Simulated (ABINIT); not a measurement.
## MgTe (F-43m): G0W0 with ABINIT, start to end

How does a plane-wave GW calculation on MgTe (F-43m) run from the first input to the gap?

Main program and level: ABINIT 10.8.3; LDA and many-body steps on it, plane waves.

## Step 1: Starting point

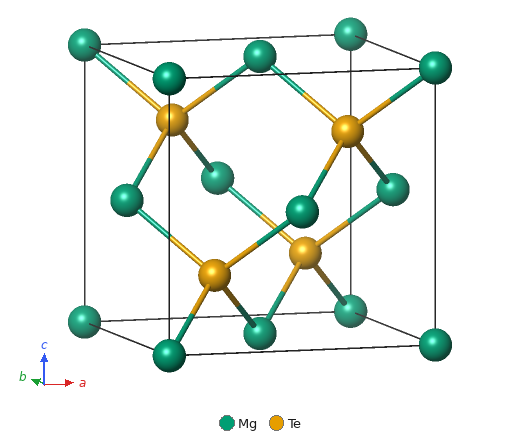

The cell as given, slightly off an axis (magnesium teal, tellurium orange). This picture shows the conventional cell, with its axes. Bonds to atoms that aren't drawn are left out. Some periodic images of atoms are drawn too.

The cell and positions are those that the Materials Project relaxed with its own functionals (PBE, PBE+U or r2SCAN), kept fixed. Spin-orbit coupling is left out unless a step names it.

## Step 2: Ground state

This step: ABINIT 10.8.3; DFT, LDA, plane waves, norm-conserving pseudopotentials.

The ground-state density comes first.

The input, run.abi:

```
acell 3*1.0 Angstrom
rprim 
  0.000000000000 3.231998823900 3.231998823900
  3.231998823900 0.000000000000 3.231998823900
  3.231998823900 3.231998823900 0.000000000000
ntypat 2
znucl 12 52
natom 2
typat 1 2
xred 
  0.000000000000 0.000000000000 0.000000000000
  0.750000000000 0.750000000000 0.750000000000
pp_dirpath "pseudos"
pseudos "Mg.upf, Te.upf"
ecut 39
ngkpt 6 6 6
nshiftk 1
shiftk 0 0 0
kptopt 1
chksymbreak 0
nband 22
occopt 1
tolvrs 1e-10
nstep 60
prtwf 0
optforces 0
optstress 0
indata_prefix "in"
outdata_prefix "out"
tmpdata_prefix "tmp"
```

Command:

```console
$ OMP_NUM_THREADS=1 mpirun -n 8 abinit run.abi > log
```

Numbers of over 12 decimals in the logs are rounded to 6 here.

The log of the run:

```text
.Version 10.8.3 of ABINIT. v10.8.2 released Aug 2026.

 Symmetries : space group F-4 3 m (#216); Bravais cF (face-center cubic)
================================================================================
 Values of the parameters that define the memory need of the present run
     intxc =       0    ionmov =       0      iscf =       7    lmnmax =       6
     lnmax =       6     mgfft =      50  mpssoang =       3    mqgrid =    3001
     natom =       2  nloc_mem =       1    nspden =       1   nspinor =       1
    nsppol =       1      nsym =      24    n1xccc =    2501    ntypat =       2
    occopt =       1   xclevel =       1
-    mband =          22        mffmem =           1         mkmem =           2
       mpw =        5330          nfft =      125000          nkpt =          16
================================================================================
  Rough estimation (10% accuracy) of disk space for files :
================================================================================

--------------------------------------------------------------------------------
------------- Echo of variables that govern the present computation ------------
--------------------------------------------------------------------------------
 -outvars: echo values of preprocessed input variables --------
            acell      1.8897261259E+00  1.8897261259E+00  1.8897261259E+00 Bohr

      chksymbreak           0
             ecut      3.90000000E+01 Hartree
-          fftalg         312

              ixc       -1012
              kpt      0.00000000E+00  0.00000000E+00  0.00000000E+00
                       1.66666667E-01  0.00000000E+00  0.00000000E+00
                       3.33333333E-01  0.00000000E+00  0.00000000E+00
                       5.00000000E-01  0.00000000E+00  0.00000000E+00
                       1.66666667E-01  1.66666667E-01  0.00000000E+00
                       3.33333333E-01  1.66666667E-01  0.00000000E+00
                       5.00000000E-01  1.66666667E-01  0.00000000E+00
                      -3.33333333E-01  1.66666667E-01  0.00000000E+00
                      -1.66666667E-01  1.66666667E-01  0.00000000E+00
   [... 5 further rows ...]
                      -3.33333333E-01  3.33333333E-01  1.66666667E-01
                      -3.33333333E-01  5.00000000E-01  1.66666667E-01
         kptrlatt        6    0    0      0    6    0      0    0    6
          kptrlen      5.18246419E+01
P           mkmem           2
            natom           2
            nband          22
            ngfft          50      50      50
             nkpt          16
            nstep          60
             nsym          24
           ntypat           2
              occ      2.000000  2.000000  2.000000  2.000000  2.000000  2.000000
                       2.000000  2.000000  2.000000  2.000000  2.000000  2.000000
                       2.000000  2.000000  2.000000  2.000000  2.000000  0.000000
                       0.000000  0.000000  0.000000  0.000000
        optforces           0
        optstress           0
            prtwf           0
            rprim      0.0000000000E+00  3.2319988239E+00  3.2319988239E+00
[...]
spgroup         216

           tolvrs      1.00000000E-10

             xred      0.0000000000E+00  0.0000000000E+00  0.0000000000E+00
[...]
znucl       12.00000   52.00000

================================================================================

 chkinp: Checking input parameters for consistency.

================================================================================
== DATASET  1 ==================================================================
-   mpi_nproc: 8, omp_nthreads: 1 (-1 if OMP is not activated)

--- !DatasetInfo
iteration_state: {dtset: 1, }
dimensions: {natom: 2, nkpt: 16, mband: 22, nsppol: 1, nspinor: 1, nspden: 1, mpw: 5330, }
cutoff_energies: {ecut:  39.0, pawecutdg:  -1.0, }
electrons: {nelect:   3.40000000E+01, charge:   0.00000000E+00, occopt:   1.00000000E+00, tsmear:   1.00000000E-02, }

 Real(R)+Recip(G) space primitive vectors, cartesian coordinates (Bohr,Bohr^-1):
 R(1)=  0.0000000  6.1075926  6.1075926  G(1)= -0.0818653  0.0818653  0.0818653
 R(2)=  6.1075926  0.0000000  6.1075926  G(2)=  0.0818653 -0.0818653  0.0818653
 R(3)=  6.1075926  6.1075926  0.0000000  G(3)=  0.0818653  0.0818653 -0.0818653
 Unit cell volume ucvol=  4.5565924E+02 bohr^3
 Angles (23,13,12)=  6.00000000E+01  6.00000000E+01  6.00000000E+01 degrees

 getcut: wavevector=  0.0000  0.0000  0.0000  ngfft=  50  50  50
         ecut(hartree)=     39.000   => boxcut(ratio)=   2.05997

--- Pseudopotential description ------------------------------------------------
- Mg Generated using ONCVPSP code by D. R. Hamann
- 12.00000  10.00000  180309                  znucl, zion, pspdat
12 -1012 1 -1 1510                            pspcod,pspxc,lmax,lloc,mmax
     nproj     2     2     0
  pspatm : epsatm=    9.23542517
         --- l  ekb(1:nproj) -->
[...]
pspatm: atomic psp has been read  and splines computed

- Te Generated using ONCVPSP code by D. R. Hamann
- 52.00000  24.00000  180309                  znucl, zion, pspdat
12 -1012 2 -1 1278                            pspcod,pspxc,lmax,lloc,mmax
     nproj     2     2     2
  pspatm : epsatm=   29.40961451
         --- l  ekb(1:nproj) -->
[...]
2   -3.464597   -1.010459
 pspatm: atomic psp has been read  and splines computed

   1.31393135E+03                                ecore*ucvol(ha*bohr**3)
--------------------------------------------------------------------------------

_setup2: Arith. and geom. avg. npw (full set) are    5302.273    5302.249

================================================================================

--- !BeginCycle
iteration_state: {dtset: 1, }
solver: {iscf: 7, nstep: 60, nline: 4, wfoptalg: 0, }
tolerances: {tolvrs: 1.00E-10, }

     iter   Etot(hartree)      deltaE(h)  residm     vres2
 ETOT  1  -340.00742158463    -3.400E+02 1.092E+00 7.360E+01
 ETOT  2  -340.29266905660    -2.852E-01 9.613E-04 7.858E+00
 ETOT  3  -340.29494460983    -2.276E-03 3.429E-04 1.334E+00
 ETOT  4  -340.29510600827    -1.614E-04 1.135E-04 5.612E-02
 ETOT  5  -340.29511416461    -8.156E-06 1.132E-04 1.623E-02
 ETOT  6  -340.29511696545    -2.801E-06 3.436E-05 7.337E-04
 ETOT  7  -340.29511701690    -5.144E-08 3.971E-05 4.826E-05
 ETOT  8  -340.29511703016    -1.326E-08 1.007E-05 7.235E-07
 ETOT  9  -340.29511703028    -1.179E-10 1.152E-05 8.559E-09
 ETOT 10  -340.29511703026     2.018E-11 2.767E-06 3.978E-10
 ETOT 11  -340.29511703025     3.865E-12 5.199E-06 2.412E-12

 At SCF step   11       vres2   =  2.41E-12 < tolvrs=  1.00E-10 =>converged.

--- !ResultsGS
iteration_state: {dtset: 1, }
comment   : Summary of ground state results
lattice_vectors:
- [  0.0000000,   6.1075926,   6.1075926, ]
- [  6.1075926,   0.0000000,   6.1075926, ]
- [  6.1075926,   6.1075926,   0.0000000, ]
lattice_lengths: [   8.63744,    8.63744,    8.63744, ]
lattice_angles: [ 60.000,  60.000,  60.000, ] # degrees, (23, 13, 12)
lattice_volume:   4.5565924E+02
convergence: {deltae:  3.865E-12, res2:  2.412E-12, residm:  5.199E-06, diffor:  0.000E+00, }
etotal    :  -3.40295117E+02
entropy   :   0.00000000E+00
fermie    :   9.15993920E-02
cartesian_stress_tensor: null
pressure_GPa: null
xred      :
- [  0.0000E+00,   0.0000E+00,   0.0000E+00, Mg]
- [  7.5000E-01,   7.5000E-01,   7.5000E-01, Te]
cartesian_forces: null
force_length_stats: {min: null, max: null, mean: null, }

 Integrated electronic density in atomic spheres:
 ------------------------------------------------
 Atom  Sphere_radius  Integrated_density
    1        2.00000          8.28708116
    2        2.00000         19.97706032
================================================================================

 ----iterations are completed or convergence reached----

 Mean square residual over all n,k,spin=   23.696E-09; max=  51.987E-07
 reduced coordinates (array xred) for    2 atoms
       0.000000000000      0.000000000000      0.000000000000
       0.750000000000      0.750000000000      0.750000000000
 rms dE/dt=  0.0000E+00; max dE/dt=  0.0000E+00; dE/dt below (all hartree)
    1       0.000000000000      0.000000000000      0.000000000000
    2       0.000000000000      0.000000000000      0.000000000000

 cartesian coordinates (angstrom) at end:
    1      0.000000     0.000000     0.000000
    2      4.847998     4.847998     4.847998
 length scales=  1.889726125908  1.889726125908  1.889726125908 bohr
              =  1.000000000000  1.000000000000  1.000000000000 angstroms
 prteigrs : about to open file out_EIG
 Fermi (or HOMO) energy (hartree) =   0.09160   Average Vxc (hartree)=  -0.31611
 Eigenvalues (hartree) for nkpt=  16  k points:
 kpt#   1, nband= 22, wtk=  0.00463, kpt=  0.0000  0.0000  0.0000 (reduced coord)
  -5.69038   -3.85989   -3.85989   -3.85989   -2.64377   -1.44648   -1.44648   -1.44648
  -1.19466   -1.19466   -1.19466   -1.19438   -1.19438   -0.28613    0.09160    0.09160
   0.09160    0.17168    0.29044    0.29044    0.29044    0.40466
 prteigrs : prtvol=0 or 1, do not print more k-points.

--- !EnergyTerms
iteration_state     : {dtset: 1, }
comment             : Components of total free energy in Hartree
kinetic             :  1.28173994624781E+02
hartree             :  1.34805928034872E+02
xc                  : -4.43015974608201E+01
Ewald energy        : -1.42621497803528E+02
psp_core            :  2.88358325378895E+00
local_psp           : -3.85309084592606E+02
non_local_psp       : -3.39264430867389E+01
total_energy        : -3.40295117030251E+02
total_energy_eV     : -9.25990186713148E+03
band_energy         : -6.07684033441151E+01

== END DATASET(S) ==============================================================
================================================================================

 -outvars: echo values of variables after computation  --------
           etotal     -3.4029511703E+02
            nband          22
             nkpt          16
          spgroup         216
 [... the other variables as echoed above ...]

 Calculation completed.
```

Wall time 12 s (8 MPI ranks of Arm Neoverse V1, shared host); peak memory 0.68 GiB.

This step gave:

| Quantity | Value |
| --- | --- |
| total energy | -9259.9019 eV |
| gap | 2.179 eV |
| k of the valence top | 0, 0, 0 |
| k of the conduction bottom | 0, 0, 0 |
| least direct gap | 2.179 eV |

The gap is direct, at Γ.

(Continued in part 2 of 3.)

[Paths, hosts, dates, memory and timing lines, banners, echoed tables and standing remarks are left out of the program output.]

[Logs are printed without paths, hosts, clocks, repeated set-up lines and the standing remarks that a program may print on its own settings, such as how far it seeks lower states.]

[Runs of the session that timed out or met a known fault of the program may be left out.]

[Hosts, paths, dates, database ids (printed as entryN), source tags and the programs' standing remarks are cut or masked in the printed files.]

[G0W0 gaps are taken among the corrected bands and points alone; a level outside them can change the order at an edge.]

[Where the unnamed code stands beside ABINIT at settings called matched, ABINIT's density can come from a denser mesh and the files from another edition; pairs whose starting gaps differed by over 0.03 eV were left out, so agreement reads better than it is.]
